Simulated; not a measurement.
## The substitutional impurity Cl_O in MgO (Fm-3m) at charge 0

One charge state (0) of a substitutional impurity in MgO (Fm-3m), run in a cell of 54 host atoms with 1 O taken out and 1 Cl put in.

Calculated with an electronic-structure code; plane-wave PAW DFT, r2SCAN; relaxation and single points of a defect supercell.

## (1) The structure

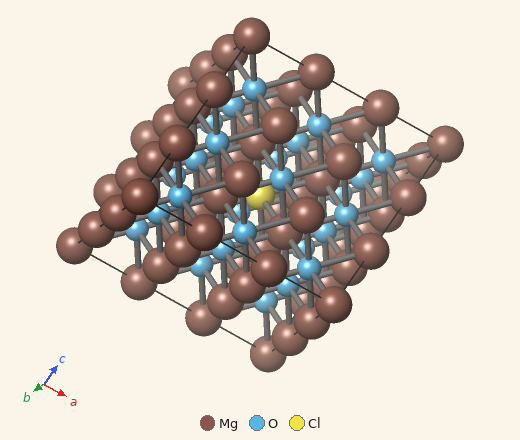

Start, viewed from a free direction; magnesium brown, oxygen blue, chlorine yellow. Bonds to atoms that aren't drawn are left out. Some periodic images of atoms are drawn too.

The cell holds 54 atoms: 27 Mg, 26 O and 1 Cl. Its edges and angles: a = 8.925 Å, b = 8.925 Å, c = 8.925 Å, α = 60.0°, β = 60.0°, γ = 60.0°. It derives from MgO (space group Fm-3m). Nearest the centre at fractional (0.500, 0.500, 0.500): Cl28 at 0.00 Å, Mg51 at 2.10 Å, Mg47 at 2.10 Å, Mg35 at 2.10 Å, Mg45 at 2.10 Å, Mg29 at 2.10 Å, Mg33 at 2.10 Å, O30 at 2.98 Å.

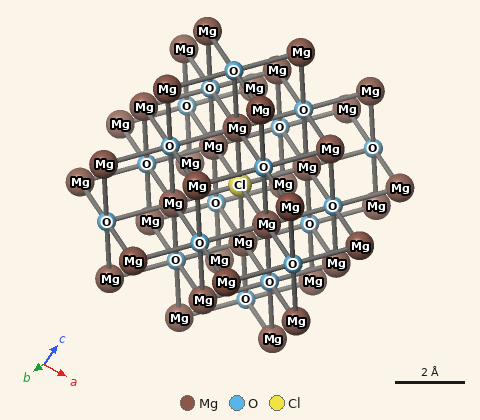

The atoms within 5 Å of the centre.

Structure file:

```xyz
54
Lattice="0.0000 6.3112 6.3112 6.3112 0.0000 6.3112 6.3112 6.3112 0.0000" Properties=species:S:1:pos:R:3 pbc="T T T"
Mg    0.0000    0.0000    0.0000
O     2.1037    2.1037    2.1037
Mg    2.1037    2.1037    0.0000
O     4.2075    4.2075    2.1037
Mg    4.2075    4.2075    0.0000
O     6.3112    6.3112    2.1037
Mg    2.1037    0.0000    2.1037
O     4.2075    2.1037    4.2075
Mg    4.2075    2.1037    2.1037
O     6.3112    4.2075    4.2075
Mg    6.3112    4.2075    2.1037
O     8.4150    6.3112    4.2075
Mg    4.2075    0.0000    4.2075
O     6.3112    2.1037    6.3112
Mg    6.3112    2.1037    4.2075
O     8.4150    4.2075    6.3112
Mg    8.4150    4.2075    4.2075
O    10.5187    6.3112    6.3112
Mg    0.0000    2.1037    2.1037
O     2.1037    4.2075    4.2075
Mg    2.1037    4.2075    2.1037
O     4.2075    6.3112    4.2075
Mg    4.2075    6.3112    2.1037
O     6.3112    8.4150    4.2075
Mg    2.1037    2.1037    4.2075
O     4.2075    4.2075    6.3112
Mg    4.2075    4.2075    4.2075
Cl    6.3112    6.3112    6.3112
Mg    6.3112    6.3112    4.2075
O     8.4150    8.4150    6.3112
Mg    4.2075    2.1037    6.3112
O     6.3112    4.2075    8.4150
Mg    6.3112    4.2075    6.3112
O     8.4150    6.3112    8.4150
Mg    8.4150    6.3112    6.3112
O    10.5187    8.4150    8.4150
Mg    0.0000    4.2075    4.2075
O     2.1037    6.3112    6.3112
Mg    2.1037    6.3112    4.2075
O     4.2075    8.4150    6.3112
Mg    4.2075    8.4150    4.2075
O     6.3112   10.5187    6.3112
Mg    2.1037    4.2075    6.3112
O     4.2075    6.3112    8.4150
Mg    4.2075    6.3112    6.3112
O     6.3112    8.4150    8.4150
Mg    6.3112    8.4150    6.3112
O     8.4150   10.5187    8.4150
Mg    4.2075    4.2075    8.4150
O     6.3112    6.3112   10.5187
Mg    6.3112    6.3112    8.4150
O     8.4150    8.4150   10.5187
Mg    8.4150    8.4150    8.4150
O    10.5187   10.5187   10.5187
```

The host's dielectric constants go in as inputs: 3.24 for the electrons alone, 10.37 with the ions, from a response run on this crystal (DFPT, PBEsol) at that run's own cell.

The cell's shortest repeat is 8.9 Å.

The run is spin-polarised, with the moment locked to 1 μB.

## (2) Geometry, r2SCAN

Each atom starts 0.05 Å or so off its site in a random direction: a symmetric start keeps its symmetry, and would miss off-centre moves and Jahn–Teller distortions. Forces are taken at one point at (¼, ¼, ¼). The electron count is odd, so at least one spin is unpaired; this run locks the moment at 1 μB.

Contents of q0_M1.relax/input.yaml:

```yaml
crystal:
  lattice:
    - [0.0, 2.10374764, 2.10374764]
    - [2.10374764, 0.0, 2.10374764]
    - [2.10374764, 2.10374764, 0.0]
  atoms:
    - { symbol: Mg, position: [0.0, 0.0, 0.0] }
    - { symbol: O, position: [0.5, 0.5, 0.5] }
  supercell: [3, 3, 3]
  defects: [{ substitution: { at: 27, symbol: Cl } }]
basis:
  ecutwfc: 500
  xc_grid: 2
hamiltonian:
  xc: r2scan
  pseudopotentials: { kind: paw, paw: { folder: soft_1 } }
kpoints:
  mp_grid: { grid: [1, 1, 1], shift: [0.25, 0.25, 0.25] }
magnetization:
  spin_polarized: true
  initial_magnetization: 1
  spin_locking: { lock_magnetization: hard }
scf:
  occupations: { method: fixed }
  max_iter: 100
output:
  forces: true
  charged_corrections: { epsilon: 3.24, static_epsilon: 10.37 }
relax:
  f_tol: 0.02
  max_steps: 80
  random_displacement: { amplitude: 0.05, seed: 5626 }
checkpoint:
  write: "../q0_M1.relax.run"
  compress: false
  write_wavefunctions: true
  write_every: 100000
```

On the command line:

```
$ dft run input.yaml --threads 4 --pin off --max-ram 7536MiB --backend cpu --events-out ev --progress --plain --runs-dir out
```

Numbers of over 12 decimals in the logs are rounded to 6 here.

Output:

```text
[... repeated set-up lines and file paths are left out, and long positions are rounded to six places ...]
Warning: This run holds its total moment fixed (magnetization.spin_locking.lock_magnetization: hard) and mixes its density by anderson or broyden (scf.mixing.algorithm, typed or taken by auto). [...]
Engine: dft, aarch64-unknown-linux-gnu
Pseudopotentials: kind: paw
Pseudopotential: Mg, paw, valence charge 10, recommended cutoff 500 eV (meta_gga), soft_1/Mg.paw
Pseudopotential: O, paw, valence charge 6, recommended cutoff 500 eV (meta_gga), soft_1/O.paw
Pseudopotential: Cl, paw, valence charge 7, recommended cutoff 500 eV (meta_gga), soft_1/Cl.paw
Functional definition: r2SCAN
  parameter k0 = 0.174
  parameter k1 = 0.065
  parameter a1 = 4.9479
  exchange = r2scan_x(k0 = k0, k1 = k1, a1 = a1)
  correlation = r2scan_c
Crystal: 54 atoms, lattice volume = 502.776 Å³
Basis set: ecut = 500 eV, 12675 PW (Γ), exchange–correlation on 144×144×144 points (8 copies of the dense FFT grid, shifted against one another)
Bands: 271, of which v1, the nominal top of the filled ones, is band 217 counted from 1 (216 counted from 0)
Symmetry: 1 space group operations
k-points: 1
Non-local potential: Mg, projectors of the file, l = 0: 3, l = 1: 2, l = 2: 1
Non-local potential: O, projectors of the file, l = 0: 2, l = 1: 2, l = 2: 1
Non-local potential: Cl, projectors of the file, l = 0: 2, l = 1: 2, l = 2: 1
PAW form: soft (Blöchl's): semilocal exchange-correlation on the pseudo side does not see the compensation charge
PAW frozen core: Mg, regenerated for the run's functional (the file was generated under x = pbe(κ = 0.804, μ = 0.219515), c = pbe(β = 0.066725))
PAW frozen core: O, regenerated for the run's functional (the file was generated under x = pbe(κ = 0.804, μ = 0.219515), c = pbe(β = 0.066725))
PAW frozen core: Cl, regenerated for the run's functional (the file was generated under x = pbe(κ = 0.804, μ = 0.219515), c = pbe(β = 0.066725))
PAW one-centre angular grid: Mg, 302 points (default); XC on 224 Gauss nodes
PAW one-centre angular grid: O, 302 points (default); XC on 160 Gauss nodes
PAW one-centre angular grid: Cl, 302 points (default); XC on 160 Gauss nodes
Initial density: superposition of atomic densities (chi_scale 0.1, normalization cell, long waves kept (reshape's long-wave potential 0.06 eV rms))
Starting moments: Σ|m| = 1 μB on 54 of 54 sites
Initial wavefunctions: pseudopotential atomic-orbital guess
Functional: x = r2scan, c = r2scan; τ floored in thin density (d = 2e-4 eV/Å³)
SCF iter   1: F=—  HF=-67949.628815 eV  |F-HF|=—  |Δ(HF+E_count)|=         —  Δρ=4.14e-2 (↑3.75e-2 ↓4.14e-2)  dr2=1.89e1  dr2_τ=4.88e-1  dr2_m=2.06e-2  M=1.000 μB ∫|m|=1.000 μB  β_m=1.20  ethr=3.10e-3  ⟨swp⟩=6.0  Hψ=1642  notcnv=0  defer=100
preconditioner: auto → Resta (q_TF=auto, 2.661 Å⁻¹)  ε∞=3.0  [insulator: Δε(μ)=1.803 eV  Ē_g=17.072 eV  n_scr=168 (ndim 8)  ℏωp=24.4 eV  f_vac=0.000  ε∞_Penn≈3.0]
spin=Collinear: Resta preconditioning applied to the charge; magnetization (m = ρ↑ − ρ↓) channel mixes plain (no charge-response kernel on spin).
SCF iter   2: F=—  HF=-67954.908525 eV  |F-HF|=—  |Δ(HF+E_count)|=    5.28e0  Δρ=2.80e-2 (↑2.80e-2 ↓2.74e-2)  dr2=9.86e0  dr2_τ=8.04e-2  dr2_m=8.65e-4  M=1.000 μB ∫|m|=1.034 μB  β_m=1.20  ethr=3.10e-3  ⟨swp⟩=4.0  Hψ=995  notcnv=0  defer=102  κ⁻¹=1.0e0(r=1)
SCF iter   3: F=—  HF=-67958.319573 eV  |F-HF|=—  |Δ(HF+E_count)|=    3.41e0  Δρ=8.93e-3 (↑8.27e-3 ↓8.93e-3)  dr2=9.59e-1  dr2_τ=1.98e-2  dr2_m=4.32e-3  M=1.000 μB ∫|m|=1.032 μB  β_m=1.20  ethr=2.28e-3  ⟨swp⟩=4.5  Hψ=912  notcnv=0  defer=102  κ⁻¹=8.2e-2(r=2)
SCF iter   4: F=—  HF=-67959.141191 eV  |F-HF|=—  |Δ(HF+E_count)|=   8.22e-1  Δρ=4.69e-3 (↑4.50e-3 ↓4.69e-3)  dr2=1.89e-1  dr2_τ=3.94e-3  dr2_m=8.60e-4  M=1.000 μB ∫|m|=1.031 μB  β_m=1.20  ethr=2.21e-4  ⟨swp⟩=5.0  Hψ=979  notcnv=0  defer=103  κ⁻¹=6.3e-3(r=3)
SCF iter   5: F=—  HF=-67959.223003 eV  |F-HF|=—  |Δ(HF+E_count)|=   8.18e-2  Δρ=1.46e-3 (↑1.46e-3 ↓1.27e-3)  dr2=2.04e-2  dr2_τ=3.11e-4  dr2_m=1.67e-3  M=1.000 μB ∫|m|=1.029 μB  β_m=1.20  ethr=4.37e-5  ⟨swp⟩=2.5  Hψ=882  notcnv=0  defer=105  κ⁻¹=2.8e-3(r=4)
SCF iter   6: F=—  HF=-67959.239261 eV  |F-HF|=—  |Δ(HF+E_count)|=   1.63e-2  Δρ=5.37e-4 (↑5.37e-4 ↓5.36e-4)  dr2=2.19e-3  dr2_τ=8.03e-5  dr2_m=1.82e-5  M=1.000 μB ∫|m|=1.028 μB  β_m=1.20  ethr=4.71e-6  ⟨swp⟩=2.0  Hψ=880  notcnv=0  defer=105  κ⁻¹=1.8e-4(r=5)
SCF iter   7: F=—  HF=-67959.243736 eV  |F-HF|=—  |Δ(HF+E_count)|=   4.47e-3  Δρ=2.79e-4 (↑2.79e-4 ↓2.79e-4)  dr2=5.91e-4  dr2_τ=2.20e-5  dr2_m=2.94e-6  M=1.000 μB ∫|m|=1.027 μB  β_m=1.20  ethr=5.05e-7  ⟨swp⟩=2.0  Hψ=979  notcnv=0  defer=105  κ⁻¹=3.3e-5(r=6)
SCF iter   8: F=—  HF=-67959.245685 eV  |F-HF|=—  |Δ(HF+E_count)|=   1.95e-3  Δρ=1.04e-4 (↑1.04e-4 ↓1.01e-4)  dr2=9.60e-5  dr2_τ=3.38e-6  dr2_m=3.32e-7  M=1.000 μB ∫|m|=1.027 μB  β_m=1.20  ethr=1.36e-7  ⟨swp⟩=2.0  Hψ=880  notcnv=0  defer=105  κ⁻¹=7.1e-6(r=7)
SCF iter   9: F=—  HF=-67959.245867 eV  |F-HF|=—  |Δ(HF+E_count)|=   1.82e-4  Δρ=3.27e-5 (↑3.27e-5 ↓3.15e-5)  dr2=1.14e-5  dr2_τ=2.44e-7  dr2_m=1.01e-7  M=1.000 μB ∫|m|=1.027 μB  β_m=1.20  ethr=2.22e-8  ⟨swp⟩=2.5  Hψ=873  notcnv=0  defer=105  κ⁻¹=9.5e-7(r=8)
SCF iter  10: F=-67959.245884 eV  HF=-67959.245879 eV  |F-HF|=4.52e-6  |Δ(HF+E_count)|=   1.19e-5  Δρ=1.66e-5 (↑1.66e-5 ↓1.64e-5)  dr2=1.96e-6  dr2_τ=6.36e-8  dr2_m=3.90e-8  M=1.000 μB ∫|m|=1.027 μB  ethr=2.31e-9  ⟨swp⟩=4.0  Hψ=1285  notcnv=0
SCF 1 converged in 10 iterations: F = -67959.245884 eV  dr2 = 1.96e-6
  greatest PAW one-centre occupation: 1.000 electrons in one spin orbital (limit 2), on the Mg atom at site 0 (counted from 0), in its partial waves of l = 0
relax step   1: F+E_penalty+E_count = -67959.24588378 eV  Δ(F+E_penalty+E_count) = +0.000e0 eV  max|allowed force component| = 5.873e0 eV/Å  Δτ_max = 0.0000 Å  (10 SCF iters, dr2 threshold 1.00e-5 eV, accepted)
[... the SCF cycles and remarks between the steps are left out from here to the last step ...]
relax step   2: F+E_penalty+E_count = -67962.40665130 eV  Δ(F+E_penalty+E_count) = -3.161e0 eV  max|allowed force component| = 1.738e0 eV/Å  Δτ_max = 0.1585 Å  (7 SCF iters, dr2 threshold 1.00e-4 eV, accepted)
relax step   3: F+E_penalty+E_count = -67962.65899158 eV  Δ(F+E_penalty+E_count) = -2.523e-1 eV  max|allowed force component| = 2.213e0 eV/Å  Δτ_max = 0.1698 Å  (7 SCF iters, dr2 threshold 1.00e-4 eV, accepted)
relax step   4: F+E_penalty+E_count = -67962.97262126 eV  Δ(F+E_penalty+E_count) = -3.136e-1 eV  max|allowed force component| = 4.881e-2 eV/Å  Δτ_max = 0.1551 Å  (7 SCF iters, dr2 threshold 1.00e-4 eV, accepted)
relax step   5: F+E_penalty+E_count = -67962.97262186 eV  Δ(F+E_penalty+E_count) = -6.071e-7 eV  max|allowed force component| = 4.893e-2 eV/Å  Δτ_max = 0.0000 Å  (4 SCF iters, accepted)
SCF iter   1: F=—  HF=-67962.972686 eV  |F-HF|=—  |Δ(HF+E_count)|=         —  Δρ=1.62e-4 (↑1.50e-4 ↓1.62e-4)  dr2=3.14e-4  dr2_τ=5.43e-4  dr2_m=6.06e-7  M=1.000 μB ∫|m|=1.025 μB  β_m=1.20  ethr=4.30e-7  ⟨swp⟩=5.0  Hψ=1132  notcnv=0  defer=104
SCF iter   2: F=—  HF=-67962.972709 eV  |F-HF|=—  |Δ(HF+E_count)|=   2.26e-5  Δρ=1.13e-4 (↑1.13e-4 ↓1.11e-4)  dr2=1.61e-4  dr2_τ=2.77e-6  dr2_m=2.08e-8  M=1.000 μB ∫|m|=1.025 μB  β_m=1.20  ethr=7.24e-8  ⟨swp⟩=2.0  Hψ=900  notcnv=0  defer=104  κ⁻¹=1.0e0(r=1)
SCF iter   3: F=—  HF=-67962.972733 eV  |F-HF|=—  |Δ(HF+E_count)|=   2.41e-5  Δρ=5.01e-5 (↑4.79e-5 ↓5.01e-5)  dr2=3.03e-5  dr2_τ=5.99e-7  dr2_m=4.33e-8  M=1.000 μB ∫|m|=1.025 μB  β_m=1.20  ethr=3.71e-8  ⟨swp⟩=2.0  Hψ=839  notcnv=0  defer=97  κ⁻¹=9.0e-2(r=2)
SCF iter   4: F=—  HF=-67962.973316 eV  |F-HF|=—  |Δ(HF+E_count)|=   5.83e-4  Δρ=1.20e-5 (↑1.11e-5 ↓1.20e-5)  dr2=1.34e-6  dr2_τ=1.77e-8  dr2_m=9.82e-9  M=1.000 μB ∫|m|=1.025 μB  β_m=1.20  ethr=7.00e-9  ⟨swp⟩=2.0  Hψ=880  notcnv=0  defer=95  κ⁻¹=1.2e-3(r=3)
SCF iter   5: F=—  HF=-67962.973317 eV  |F-HF|=—  |Δ(HF+E_count)|=   8.21e-7  Δρ=6.88e-6 (↑6.88e-6 ↓5.50e-6)  dr2=3.43e-7  dr2_τ=5.02e-9  dr2_m=8.42e-9  M=1.000 μB ∫|m|=1.025 μB  β_m=1.20  ethr=3.11e-10  ⟨swp⟩=2.0  Hψ=842  notcnv=0  defer=95  κ⁻¹=4.3e-4(r=4)
SCF iter   6: F=—  HF=-67962.973317 eV  |F-HF|=—  |Δ(HF+E_count)|=   2.14e-7  Δρ=3.64e-6 (↑3.12e-6 ↓3.64e-6)  dr2=1.10e-7  dr2_τ=1.77e-9  dr2_m=7.05e-10  M=1.000 μB ∫|m|=1.025 μB  β_m=1.20  ethr=2.31e-11  ⟨swp⟩=3.0  Hψ=1413  notcnv=0  κ⁻¹=6.7e-5(r=5)
SCF iter   7: F=-67962.973317 eV  HF=-67962.973317 eV  |F-HF|=6.40e-9  |Δ(HF+E_count)|=   6.01e-8  Δρ=8.39e-7 (↑8.39e-7 ↓7.50e-7)  dr2=6.75e-9  dr2_τ=2.07e-10  dr2_m=1.92e-10  M=1.000 μB ∫|m|=1.025 μB  ethr=2.31e-11  ⟨swp⟩=3.0  Hψ=1386  notcnv=0
SCF 6 converged in 7 iterations: F = -67962.973317 eV  dr2 = 6.75e-9
relax step   6: F+E_penalty+E_count = -67962.97331690 eV  Δ(F+E_penalty+E_count) = -6.950e-4 eV  max|allowed force component| = 3.033e-3 eV/Å  Δτ_max = 0.0034 Å  (7 SCF iters, accepted)
NSCF: frozen V_eff on 1 k-points
the band table was solved once a step of the walk had ended and its energy, with any forces and stress, was formed, with the checks that follow a solve (2242 applications of the Hamiltonian). They found nothing against the state; [...]
iter 1 solved again at ethr=1.58e-12 eV; its pass at ethr=3.10e-3 eV (dr2=6.84e-9 eV) is discarded
SCF iter   1: F=—  HF=-67962.973317 eV  |F-HF|=—  |Δ(HF+E_count)|=         —  Δρ=8.38e-7 (↑8.38e-7 ↓7.49e-7)  dr2=6.74e-9  dr2_τ=2.07e-10  dr2_m=1.92e-10  M=1.000 μB ∫|m|=1.025 μB  β_m=1.20  ethr=1.58e-12  ⟨swp⟩=2.0  Hψ=1647  notcnv=0
SCF iter   2: F=-67962.973317 eV  HF=-67962.973317 eV  |F-HF|=3.42e-9  |Δ(HF+E_count)|=   3.59e-9  Δρ=5.89e-7 (↑5.69e-7 ↓5.89e-7)  dr2=4.01e-9  dr2_τ=8.63e-11  dr2_m=8.22e-12  M=1.000 μB ∫|m|=1.025 μB  ethr=1.56e-12  ⟨swp⟩=2.0  Hψ=983  notcnv=0
SCF 7 converged in 2 iterations: F = -67962.973317 eV  dr2 = 4.01e-9
NSCF: frozen V_eff on 1 k-points
the band table was solved once a step of the walk had ended and its energy, with any forces and stress, was formed, with the checks that follow a solve (1615 applications of the Hamiltonian). They found nothing against the state; [...]
SCF converged after 2 iterations
Stability not checked: this state was not tested for a lower state beside it, because the mixer in use, unlike msr1, does not test its closes by its own steps (another_mixer; see scf.mixing.algorithm and scf.lower_state_search)
Magnetization: 1.0000 μB (217.0000 up, 216.0000 down)
Absolute magnetization: 1.0253 μB (∫|ρ↑−ρ↓|, with the PAW one-centre terms)
Spin contamination: 0.0002 ħ² per cell (⟨S²⟩ above its minimum at these occupations)
Per-site moments (μB) at R_I (Å): [(0.00426152, 0.850561), (0.010502, 0.866265), (0.00606587, 0.866265), [... 51 left out ...]
Free energy (F): -67962.973317 eV
Harris-Foulkes:  -67962.973317 eV  (|F-HF|=3.42e-9)
Internal energy: -67962.973317 eV  (E = F + TS)
E sigma→0 (E₀):  -67962.973317 eV
Fermi energy:    14.099328 (↑ 14.099328, ↓ 7.928582) eV
--- Per-component energies (eV) ---
  E_band       = -8325.521104
  E_kinetic    = 6610.713974
  E_local      = -45632.246205  (includes V_loc(G=0)·N_el)
  E_nonlocal   = 6642.727195
  E_hartree    = 15210.493198
  E_xc         = -2706.073369
  E_vxc        = -3876.081602  (∫ρ·V_xc dr)
  E_paw        = -13169.361624  (= ΣΔE_a)
  E_vpaw       = -2736.650757  (= ΣTr[D̂ρ^β])
  E_aug_tail   = 0.006974  (compensation charges beyond the density's cutoff)
  E_vtau       = 245.022722  (kinetic-family band-sum trace: ∫τ·v_τ [+ j·A + Jᵃ·Aᵃ] dr)
  E_ewald      = -34917.558966
  E_core_change = -1.674494  (= ΣΔE_core)
  E_smearing   = -0.000000  (= −TS)
  E_closure    = -0.000000  (closes the sum)
  Σ components = -67962.973317   (vs F -67962.973317, Δ=0.00e0)
--- Forces (eV/Å), atoms counted from 1 ---
  atom   1  Mg    -0.00065808     0.00054031     0.00006362
  atom   2  O     -0.00092794     0.00056139     0.00016122
  [... 9 atoms left out ...]
  atom  12  O      0.00002799     0.00004193    -0.00059833
  [... 15 atoms left out ...]
  atom  28  Cl    -0.00129425     0.00098213    -0.00044216
  atom  29  Mg    -0.00067631     0.00032278    -0.00180541
  atom  30  O      0.00007487     0.00189004    -0.00126280
  [... 1 atom left out ...]
  atom  32  O     -0.00060817    -0.00091771    -0.00052203
  atom  33  Mg    -0.00154160    -0.00032137    -0.00145729
  [... 1 atom left out ...]
  atom  35  Mg    -0.00088192     0.00099348    -0.00002944
  [... 9 atoms left out ...]
  atom  45  Mg    -0.00162159     0.00028626     0.00043850
  [... 1 atom left out ...]
  atom  47  Mg    -0.00134847     0.00008345    -0.00034763
  [... 3 atoms left out ...]
  atom  51  Mg    -0.00070472     0.00087644     0.00281912
  [... 3 atoms left out ...]
  max |Σ_I F_I| component: 5.48e-2 eV/Å
--- Band table (eV) ---
  k-point 0 ↑: bands = ["-67.2210", "-67.2204", "-67.2199", "-67.2198", [... 263 left out ...] "21.3848", "21.4569", "21.5358", "21.7103"]
  k-point 0 ↓: bands = ["-67.2169", "-67.2163", "-67.2159", "-67.2157", [... 263 left out ...] "21.4670", "21.5301", "21.6131", "21.7769"]
--- Relaxed structure (6 steps of the walk, 6 accepted, 0 SCFs on fresh bases) ---
  F+E_penalty+E_count = -67962.97331690 eV   max|allowed force component| = 3.033e-3 eV/Å
  atoms:
    - { symbol: Mg, position: [0.000872, -0.001117, -0.000470] }
    - { symbol: O, position: [0.167266, 0.165258, 0.165911] }
    [... 9 atoms left out ...]
    - { symbol: O, position: [0.167811, 0.498882, 0.832595] }
    [... 15 atoms left out ...]
    - { symbol: Cl, position: [0.500864, 0.498897, 0.499531] }
    - { symbol: Mg, position: [0.317883, 0.315892, 0.682491] }
    - { symbol: O, position: [0.500900, 0.498923, 0.832509] }
    [... 1 atom left out ...]
    - { symbol: O, position: [0.500893, 0.831951, 0.166451] }
    - { symbol: Mg, position: [0.317886, 0.681879, 0.316521] }
    [... 1 atom left out ...]
    - { symbol: Mg, position: [0.317896, 0.681892, 0.682528] }
    [... 9 atoms left out ...]
    - { symbol: Mg, position: [0.683841, 0.315889, 0.316538] }
    [... 1 atom left out ...]
    - { symbol: Mg, position: [0.683880, 0.315930, 0.682525] }
    [... 3 atoms left out ...]
    - { symbol: Mg, position: [0.683868, 0.681876, 0.316560] }
    [... 3 atoms left out ...]
```

The job ended after 2.6 min (4 threads of Arm Neoverse V2, shared host; peak memory 2.4 GiB).

[end of part 1 of 2]

[Logs are printed without paths, hosts, clocks, repeated set-up lines and the standing remarks that a program may print on its own settings, such as how far it seeks lower states.]

[Hosts, paths, dates, database ids (printed as entryN), source tags and the programs' standing remarks are cut or masked in the printed files.]

[A defect's name tells the site on which it was built; relaxed atoms can leave that site.]

[For some hosts the program warned that the k-mesh of the response run may be too coarse for force constants and the static dielectric constant; such warnings are not shown here.]
